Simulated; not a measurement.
# Geometry relaxation, with input and output: C (part 1 of 5)

C (slab, 25 atoms in the cell), computed with DFT PBE, scalar-relativistic, plane waves, PAW, PAW set soft_1, spin-polarised.

The structure derives from an entry of the Crystallography Open Database. The input holds or restrains some coordinates. Forces given for the steps count only the free coordinates.

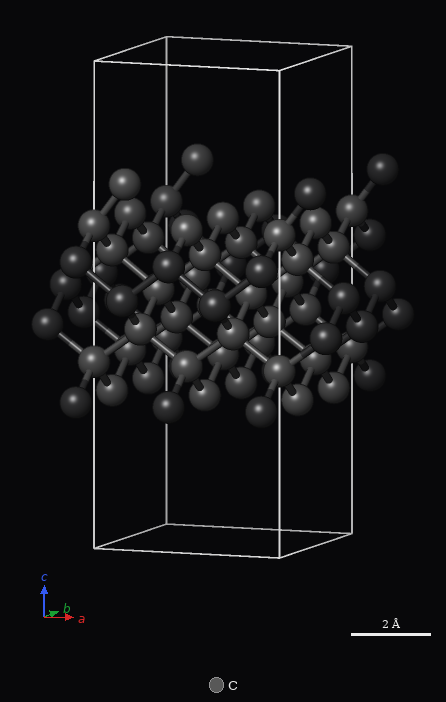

**Figure 1.** The structure as given in the input (ball-and-stick view of the cell of the calculation, with the vacuum cut short, seen slightly off an axis; neighbours outside the cell are drawn fainter). An atom can appear more than once, as a periodic image.

## Key numbers

```tsv
quantity	value
outcome	converged under the restraints of the input
electrons treated	100
free energy	−6242.3386 eV
work function, top face	6.69 eV
work function, bottom face	7.03 eV
Fermi energy	−1.075 eV
gap on the k-point mesh	none (metallic)
net moment of the cell	0.23 μB
integrated absolute moment	3.93 μB
final volume	507.06 Å³
work function (upper face)	6.69 eV
largest force (length of the vector) at the end, held atoms and coordinates included	2.667 eV/Å
hardware	2 threads of Arm Neoverse V1, 24 GiB of memory available, shared host
wall time	7.6 min (CPU time 15 min)
peak memory	1.7 GiB
```

## Remarks

The electronic state found may not be the lowest one.

## The input
```yaml
crystal:
  lattice:
    - [5.0509324483, 0.0, 0.0]
    - [0.0, 5.0509324483, 0.0]
    - [0.0, 0.0, 19.875493353]
  atoms:
    - { symbol: C, position: [0.0, 0.25, 0.201252866] }
    - { symbol: C, position: [0.0, 0.75, 0.201252866] }
    - { symbol: C, position: [0.5, 0.25, 0.201252866] }
    - { symbol: C, position: [0.5, 0.75, 0.201252866] }
    - { symbol: C, position: [0.0, 0.0, 0.2461768903] }
    - { symbol: C, position: [0.0, 0.5, 0.2461768903] }
    - { symbol: C, position: [0.5, 0.0, 0.2461768903] }
    - { symbol: C, position: [0.5, 0.5, 0.2461768903] }
    - { symbol: C, position: [0.25, 0.0, 0.2911009146] }
    - { symbol: C, position: [0.25, 0.5, 0.2911009146] }
    - { symbol: C, position: [0.75, 0.0, 0.2911009146] }
    - { symbol: C, position: [0.75, 0.5, 0.2911009146] }
    - { symbol: C, position: [0.25, 0.25, 0.3350346563] }
    - { symbol: C, position: [0.25, 0.75, 0.3350346563] }
    - { symbol: C, position: [0.75, 0.25, 0.3350346563] }
    - { symbol: C, position: [0.75, 0.75, 0.3350346563] }
    - { symbol: C, position: [0.0, 0.25, 0.3821901768] }
    - { symbol: C, position: [0.0, 0.75, 0.3821901768] }
    - { symbol: C, position: [0.5, 0.25, 0.3821901768] }
    - { symbol: C, position: [0.5, 0.75, 0.3821901768] }
    - { symbol: C, position: [0.0, 0.0, 0.4213980103] }
    - { symbol: C, position: [0.0, 0.5, 0.4213980103] }
    - { symbol: C, position: [0.5, 0.0, 0.4213980103] }
    - { symbol: C, position: [0.5, 0.5, 0.4213980103] }
    - { symbol: C, position: [0.1666666667, 0.0, 0.4766561051], spin: 2.0 }
basis:
  ecutwfc: 420
kpoints:
  mp_grid: { grid: [5, 5, 1] }
hamiltonian:
  xc: pbe
  pseudopotentials: { kind: paw, paw: { folder: soft_1 } }
scf:
  occupations: { method: gaussian, width: 0.05 }
output:
  forces: true
  eigenvalues: true
  populations: true
magnetization:
  spin_polarized: true
relax:
  adjacent_minimum: "off"
  f_tol: 0.025
  max_steps: 16
  constraints:
    - { sites: [0, 1, 2, 3, 4, 5, 6, 7, 8, 9, 10, 11, 12, 13, 14, 15, 16, 17, 18, 19, 20, 21, 22, 23] }
    - { sites: [24], fix: xy }
efield:
  axis: 3
  dipole_correction: true
  ramp_width: 0.04
```

Run as:
```bash
dft run input.yaml --threads 2 --pin off --max-ram 6144MiB --backend cpu --events-out ev --progress --plain --runs-dir out
```

## What the program printed
```
Engine: dft, aarch64-unknown-linux-gnu
Pseudopotentials: kind: paw
Pseudopotential: C, paw, valence charge 4, recommended cutoff 420 eV (normal), [file]
Functional definition: PBE
  parameter kappa = 0.804
  parameter beta = 0.06672455060314922
  exchange = pbe_x(kappa = kappa, mu = beta*pi^2/3)
  correlation = pbe_c(beta = beta)
Crystal: 25 atoms, lattice volume = 507.062 Å³
Basis set: ecut = 420 eV, 9935 PW (Γ), exchange–correlation on 72×72×270 points (8 copies of the dense FFT grid, shifted against one another)
Bands: 76, of which v1, the nominal top of the filled ones, is band 50 counted from 1 (49 counted from 0)
Symmetry: 2 space group operations
k-points: 9 of 25 (time reversal used)
Non-local potential: C, projectors of the file, l = 0: 2, l = 1: 2, l = 2: 1
PAW form: soft (Blöchl's): semilocal exchange-correlation on the pseudo side does not see the compensation charge
PAW one-centre angular grid: C, 110 points (default); XC on 64 Gauss nodes
Initial density: superposition of atomic densities (neutral atoms: chi_scale 0, normalization atom)
Starting moments: Σ|m| = 2 μB on 1 of 25 sites
Initial wavefunctions: pseudopotential atomic-orbital guess
Functional: x = pbe(κ = 0.804, μ = 0.2195149727645171), c = pbe(β = 0.06672455060314922)
```
